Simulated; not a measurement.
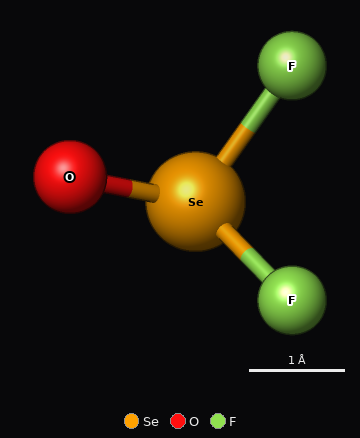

*The input geometry (ball-and-stick view, seen at a tilt).*

Bond lengths as drawn: F–Se 1.78 Å and O–Se 1.60 Å.

# Molecular dynamics, with input and output: SeOF₂

SeOF₂, computed with RKS r2SCAN/def2-SVP.

The geometry comes from this level: PBE-D4/def2-TZVP. Figures and captions count atoms from 1; the log counts them from 0 in places.

Input
```yaml
crystal:
  periodic: [false, false, false]
  atoms:
    - {symbol: Se, position_ang: [0.078223, 0.003067, 0.588285]}
    - {symbol: O, position_ang: [1.534083, -0.031820, -0.075991]}
    - {symbol: F, position_ang: [-0.779900, 1.303881, -0.266367]}
    - {symbol: F, position_ang: [-0.832396, -1.275129, -0.245927]}
basis:
  gaussian: {orbitals: def2-SVP}
hamiltonian: {xc: {name: r2SCAN}}
md: {timestep: 0.5 fs, n_steps: 15, ensemble: nvt_langevin, temperature: 500, initial_velocities: maxwell_boltzmann, friction: 0.01, seed: 518}
scf: {omitted_lower_state_checks: [starts]}
```

Hardware: 4 threads of Intel Xeon @ 2.50GHz, 180 GiB of memory available, shared host.

Launch command:
```bash
dft run in.yaml --threads 4 --pin off --events-out ev --progress --plain --max-ram 3916MiB
```

Log
```
Functional definition: r2SCAN
  name "r2SCAN"
  cite "Furness, Kaplan, Ning, Perdew & Sun, J. Phys. Chem. Lett. 11, 8208 (2020) doi:10.1021/acs.jpclett.0c02405"
  cite "Furness, Kaplan, Ning, Perdew & Sun, J. Phys. Chem. Lett. 11, 9248 (2020) doi:10.1021/acs.jpclett.0c03077"
  parent r2scan
  parameter k0 = 0.174
  parameter k1 = 0.065
  parameter a1 = 4.9479
  exchange = r2scan_x(k0 = k0, k1 = k1, a1 = a1)
  correlation = r2scan_c
these checks for a lower state are left out or cut short: starts
785 factors; their error is unknown
mean field evaluation 1: about -72801.9194 eV, gradient 7.3e1 eV
mean field evaluation 2: about -72692.3990 eV, gradient 2.0e2 eV
mean field evaluation 4: about -72811.5816 eV, gradient 9.6e0 eV
mean field evaluation 8: about -72811.6741 eV, gradient 1.4e-1 eV
mean field evaluation 16: about -72811.6742 eV, gradient 1.1e-5 eV
mean field -72811.67417692 eV, -2675.7796724763 hartree, gradient 1.1e-5 eV, S^2 0.000000; 0 other end points of the search recorded, 0 dependent functions left out
the calculation of the forces begins
reference -72811.67418088 eV, -2675.7796726221 hartree; 30, 30 occupied and 44, 44 virtual orbitals, 785 factors
md step     0: t =     0.00 fs  T =   375.0 K  F+E_penalty+E_count = -72811.67417692 eV  E_kin = 0.193890 eV  (27 SCF iters)
these checks for a lower state are left out or cut short: starts, cluster_reference, orbital_swaps, neighbouring_geometries, increment
785 factors; their error is unknown
mean field -72811.67698916 eV, -2675.7797758245 hartree, gradient 4.8e-5 eV, S^2 0.000000; 0 other end points of the search recorded, 0 dependent functions left out
[... from here on the field's lines of each further geometry are left out, up to the last ...]
md step     1: t =     0.50 fs  T =   396.4 K  F+E_penalty+E_count = -72811.67698916 eV  E_kin = 0.204971 eV  (27 SCF iters)
md step     2: t =     1.00 fs  T =   389.6 K  F+E_penalty+E_count = -72811.67895301 eV  E_kin = 0.201431 eV  (29 SCF iters)
md step     3: t =     1.50 fs  T =   414.5 K  F+E_penalty+E_count = -72811.67996206 eV  E_kin = 0.214290 eV  (29 SCF iters)
md step     4: t =     2.00 fs  T =   417.6 K  F+E_penalty+E_count = -72811.67988519 eV  E_kin = 0.215900 eV  (29 SCF iters)
md step     5: t =     2.50 fs  T =   461.5 K  F+E_penalty+E_count = -72811.67855829 eV  E_kin = 0.238613 eV  (28 SCF iters)
md step     6: t =     3.00 fs  T =   440.5 K  F+E_penalty+E_count = -72811.67592168 eV  E_kin = 0.227761 eV  (28 SCF iters)
md step     7: t =     3.50 fs  T =   432.6 K  F+E_penalty+E_count = -72811.67210817 eV  E_kin = 0.223664 eV  (29 SCF iters)
md step     8: t =     4.00 fs  T =   453.5 K  F+E_penalty+E_count = -72811.66709045 eV  E_kin = 0.234483 eV  (29 SCF iters)
md step     9: t =     4.50 fs  T =   412.3 K  F+E_penalty+E_count = -72811.66099247 eV  E_kin = 0.213179 eV  (28 SCF iters)
md step    10: t =     5.00 fs  T =   405.8 K  F+E_penalty+E_count = -72811.65418120 eV  E_kin = 0.209801 eV  (29 SCF iters)
md step    11: t =     5.50 fs  T =   415.9 K  F+E_penalty+E_count = -72811.64641133 eV  E_kin = 0.215061 eV  (29 SCF iters)
md step    12: t =     6.00 fs  T =   419.3 K  F+E_penalty+E_count = -72811.63744034 eV  E_kin = 0.216778 eV  (29 SCF iters)
md step    13: t =     6.50 fs  T =   400.7 K  F+E_penalty+E_count = -72811.62749403 eV  E_kin = 0.207177 eV  (28 SCF iters)
md step    14: t =     7.00 fs  T =   333.0 K  F+E_penalty+E_count = -72811.61721855 eV  E_kin = 0.172166 eV  (29 SCF iters)
the calculation of the forces begins
reference -72811.60723295 eV, -2675.7772123311 hartree; 30, 30 occupied and 44, 44 virtual orbitals, 785 factors
these checks for a lower state are left out or cut short: starts
785 factors; their error is unknown
mean field -72811.60722893 eV, -2675.7772121831 hartree, gradient 4.6e-5 eV, S^2 0.000000; 0 other end points of the search recorded, 0 dependent functions left out
the calculation of the forces begins
reference -72811.60723295 eV, -2675.7772123311 hartree; 30, 30 occupied and 44, 44 virtual orbitals, 785 factors
md step    15: t =     7.50 fs  T =   281.8 K  F+E_penalty+E_count = -72811.60722893 eV  E_kin = 0.145713 eV  (13 SCF iters)
```

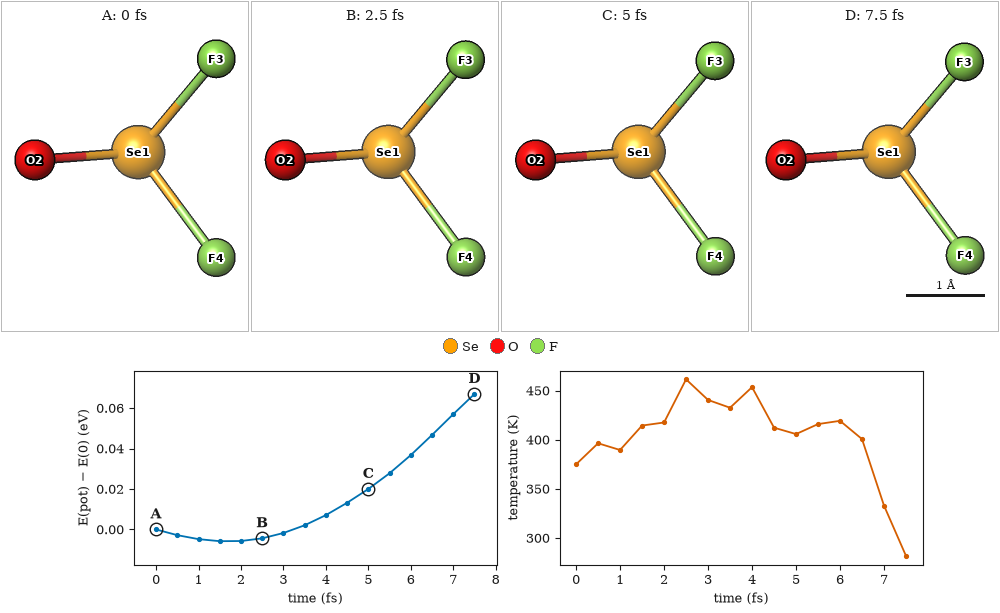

*Frames of the molecular dynamics (ball-and-stick, seen on its broad side) above the curves, on which the letters mark them.*

The trajectory kept here has 16 frames over 7.5 fs. The temperature starts at 375 K, ranges from 282 to 461 K and averages 390 K over the second half. The potential energy ends 0.067 eV above its first value. After an unweighted best fit of the last frame on the first, the root-mean-square displacement is 0.04 Å.

```
Total energy: -72811.60723295 eV, -2675.7772123311 hartree
Atom 0 at     0.081989     0.008406     0.570941 Å, force     0.305612    -0.667409     2.060438 eV/Å
Atom 1 at     1.503395    -0.052840    -0.094962 Å, force     0.935303     0.003575    -0.637561 eV/Å
Atom 2 at    -0.766986     1.262730    -0.213162 Å, force    -0.804412     1.160404    -0.939875 eV/Å
Atom 3 at    -0.847025    -1.245937    -0.190781 Å, force    -0.436503    -0.496569    -0.483003 eV/Å
Dipole moment:    -0.160365     0.043140     0.480938 e Å
Checks for a lower state left out: starts
```

Trajectory as extended XYZ (Å, eV, eV/Å), 16 frames, from step=0 to step=15
```
4
Properties=species:S:1:pos:R:3:forces:R:3 step=0 time_fs=0.0 energy=-72811.67418 temperature=375.0
Se    0.0782    0.0031    0.5883    0.3772  -0.0119  -0.5367
O     1.5341   -0.0318   -0.0760   -0.5886   0.0143   0.2936
F    -0.7799    1.3039   -0.2664    0.1003  -0.2636   0.1236
F    -0.8324   -1.2751   -0.2459    0.1111   0.2612   0.1194
4
Properties=species:S:1:pos:R:3:forces:R:3 step=1 time_fs=0.5 energy=-72811.67699 temperature=396.4
Se    0.0786    0.0037    0.5869    0.3567  -0.0748  -0.3862
O     1.5322   -0.0333   -0.0774   -0.4943   0.0168   0.2378
F    -0.7783    1.3016   -0.2624    0.0462  -0.1783   0.0554
F    -0.8336   -1.2740   -0.2432    0.0913   0.2363   0.0931
4
Properties=species:S:1:pos:R:3:forces:R:3 step=2 time_fs=1.0 energy=-72811.67895 temperature=389.6
Se    0.0788    0.0044    0.5854    0.3279  -0.1321  -0.2226
O     1.5301   -0.0347   -0.0785   -0.3871   0.0185   0.1744
F    -0.7768    1.2995   -0.2585   -0.0085  -0.0925  -0.0140
F    -0.8347   -1.2728   -0.2402    0.0677   0.2061   0.0622
4
Properties=species:S:1:pos:R:3:forces:R:3 step=3 time_fs=1.5 energy=-72811.67996 temperature=414.5
Se    0.0791    0.0050    0.5838    0.2969  -0.1800  -0.0506
O     1.5279   -0.0364   -0.0796   -0.2728   0.0203   0.1071
F    -0.7755    1.2975   -0.2548   -0.0620  -0.0077  -0.0826
F    -0.8356   -1.2712   -0.2370    0.0379   0.1674   0.0261
4
Properties=species:S:1:pos:R:3:forces:R:3 step=4 time_fs=2.0 energy=-72811.67989 temperature=417.6
Se    0.0794    0.0054    0.5823    0.2694  -0.2240   0.1290
O     1.5257   -0.0382   -0.0806   -0.1569   0.0214   0.0378
F    -0.7743    1.2953   -0.2509   -0.1169   0.0803  -0.1528
F    -0.8365   -1.2693   -0.2337    0.0044   0.1223  -0.0140
4
Properties=species:S:1:pos:R:3:forces:R:3 step=5 time_fs=2.5 energy=-72811.67856 temperature=461.5
Se    0.0797    0.0059    0.5808    0.2459  -0.2707   0.3132
O     1.5236   -0.0398   -0.0817   -0.0417   0.0218  -0.0324
F    -0.7732    1.2929   -0.2471   -0.1748   0.1729  -0.2258
F    -0.8376   -1.2674   -0.2302   -0.0294   0.0760  -0.0550
4
Properties=species:S:1:pos:R:3:forces:R:3 step=6 time_fs=3.0 energy=-72811.67592 temperature=440.5
Se    0.0799    0.0065    0.5793    0.2273  -0.3205   0.5017
O     1.5214   -0.0415   -0.0826    0.0737   0.0221  -0.1030
F    -0.7722    1.2904   -0.2432   -0.2361   0.2709  -0.3019
F    -0.8387   -1.2654   -0.2264   -0.0649   0.0275  -0.0968
4
Properties=species:S:1:pos:R:3:forces:R:3 step=7 time_fs=3.5 energy=-72811.67211 temperature=432.6
Se    0.0801    0.0070    0.5780    0.2093  -0.3657   0.6906
O     1.5192   -0.0431   -0.0835    0.1900   0.0217  -0.1740
F    -0.7713    1.2876   -0.2395   -0.2970   0.3687  -0.3767
F    -0.8397   -1.2633   -0.2225   -0.1023  -0.0247  -0.1399
4
Properties=species:S:1:pos:R:3:forces:R:3 step=8 time_fs=4.0 energy=-72811.66709 temperature=453.5
Se    0.0802    0.0073    0.5769    0.2058  -0.4074   0.8776
O     1.5170   -0.0446   -0.0845    0.2972   0.0208  -0.2404
F    -0.7707    1.2846   -0.2359   -0.3598   0.4685  -0.4518
F    -0.8407   -1.2612   -0.2183   -0.1432  -0.0818  -0.1854
4
Properties=species:S:1:pos:R:3:forces:R:3 step=9 time_fs=4.5 energy=-72811.66099 temperature=412.3
Se    0.0803    0.0075    0.5758    0.2261  -0.4481   1.0569
O     1.5152   -0.0460   -0.0857    0.3850   0.0197  -0.2974
F    -0.7700    1.2814   -0.2323   -0.4249   0.5706  -0.5274
F    -0.8415   -1.2591   -0.2142   -0.1862  -0.1421  -0.2322
4
Properties=species:S:1:pos:R:3:forces:R:3 step=10 time_fs=5.0 energy=-72811.65418 temperature=405.8
Se    0.0805    0.0077    0.5748    0.2365  -0.4841   1.2302
O     1.5133   -0.0473   -0.0870    0.4774   0.0177  -0.3559
F    -0.7695    1.2783   -0.2290   -0.4863   0.6680  -0.5979
F    -0.8425   -1.2568   -0.2101   -0.2276  -0.2016  -0.2765
4
Properties=species:S:1:pos:R:3:forces:R:3 step=11 time_fs=5.5 energy=-72811.64641 temperature=415.9
Se    0.0809    0.0079    0.5739    0.2380  -0.5175   1.4039
O     1.5112   -0.0486   -0.0885    0.5802   0.0149  -0.4176
F    -0.7689    1.2751   -0.2258   -0.5481   0.7651  -0.6664
F    -0.8435   -1.2545   -0.2061   -0.2701  -0.2625  -0.3199
4
Properties=species:S:1:pos:R:3:forces:R:3 step=12 time_fs=6.0 energy=-72811.63744 temperature=419.3
Se    0.0811    0.0080    0.5731    0.2556  -0.5548   1.5769
O     1.5091   -0.0498   -0.0902    0.6740   0.0123  -0.4747
F    -0.7683    1.2719   -0.2226   -0.6145   0.8681  -0.7380
F    -0.8444   -1.2521   -0.2022   -0.3151  -0.3256  -0.3642
4
Properties=species:S:1:pos:R:3:forces:R:3 step=13 time_fs=6.5 energy=-72811.62749 temperature=400.7
Se    0.0814    0.0082    0.5723    0.2755  -0.5977   1.7482
O     1.5071   -0.0511   -0.0920    0.7650   0.0102  -0.5311
F    -0.7677    1.2686   -0.2192   -0.6821   0.9732  -0.8110
F    -0.8453   -1.2498   -0.1983   -0.3583  -0.3857  -0.4061
4
Properties=species:S:1:pos:R:3:forces:R:3 step=14 time_fs=7.0 energy=-72811.61722 temperature=333.0
Se    0.0817    0.0084    0.5716    0.2900  -0.6372   1.9115
O     1.5051   -0.0521   -0.0935    0.8552   0.0074  -0.5868
F    -0.7673    1.2656   -0.2160   -0.7464   1.0721  -0.8793
F    -0.8461   -1.2478   -0.1944   -0.3987  -0.4422  -0.4454
4
Properties=species:S:1:pos:R:3:forces:R:3 step=15 time_fs=7.5 energy=-72811.60723 temperature=281.8
Se    0.0820    0.0084    0.5709    0.3056  -0.6674   2.0604
O     1.5034   -0.0528   -0.0950    0.9353   0.0036  -0.6376
F    -0.7670    1.2627   -0.2132   -0.8044   1.1604  -0.9399
F    -0.8470   -1.2459   -0.1908   -0.4365  -0.4966  -0.4830
```

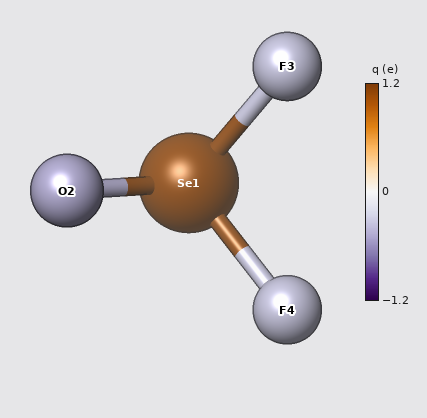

*Mulliken charges, as the colour of each atom (ball-and-stick view, seen on its broad side; atoms are numbered from 1 in the order of the input).*

By element: Se +1.13, O −0.45 and F −0.35 to −0.33 e.

Summary

```csv
quantity,value
outcome,finished
mean temperature over the second half,390 K
trajectory,"15 steps, 7.5 fs"
ensemble,nvt_langevin
temperature in the input,500 K
time step,0.5 fs
potential energy (last step),−72811.6072 eV
SCF solution under orbital rotations (last step),stable
largest force (length of the vector) (last step),2.187 eV/Å
dipole moment (last step),2.44 D
wall time,43 s (CPU time 84 s)
peak memory,0.15 GiB
```

So short a trajectory is not equilibrated. The logged temperature at the start can lie below the typed one, since it is counted over all degrees of freedom.
